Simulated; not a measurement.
# Monte Carlo simulation of the spins in Cr

Cr, cubic, space group Im3̄m (No. 229); a = 2.969 Å. Classical Heisenberg spins (432 of them), simulated by Monte Carlo with exchange couplings computed with LDA.

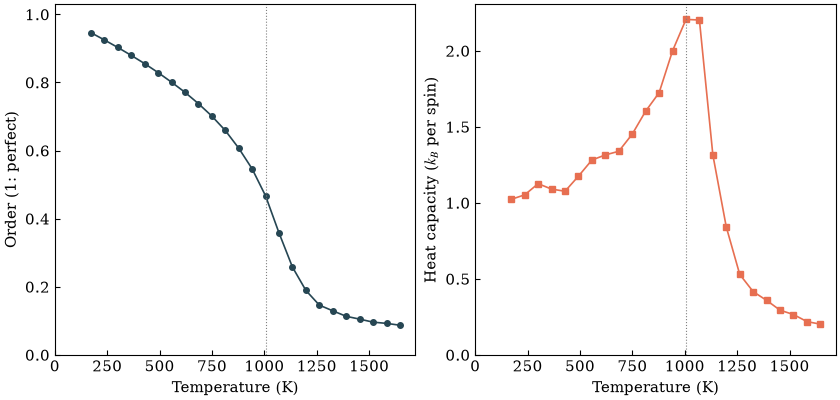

The heat capacity peaks near 1005 K, where the antiferromagnetic order breaks down; the grid of temperatures makes this uncertain by some 64 K. Mean-field theory with the same couplings puts the transition at 1434 K, about 40 % higher, because it leaves out the fluctuations of neighbouring spins. Couplings and temperature belong to the order that was computed; the real material may order differently. Above the peak a little order remains because the simulated piece of crystal is finite, and the scatter of the points is statistical. Towards low temperature the heat capacity tends to one k_B per spin, not to zero: the spins are classical vectors.

Measured cost: 2.6 min on 2 threads of Arm Neoverse V1, shared host (SCF, exchange couplings and bands, from a saved state, LDA, spin-polarised, Cr, 2 atoms, k-mesh 12×12×12, cutoff 420 eV). The earlier runs whose files it reads are not counted.
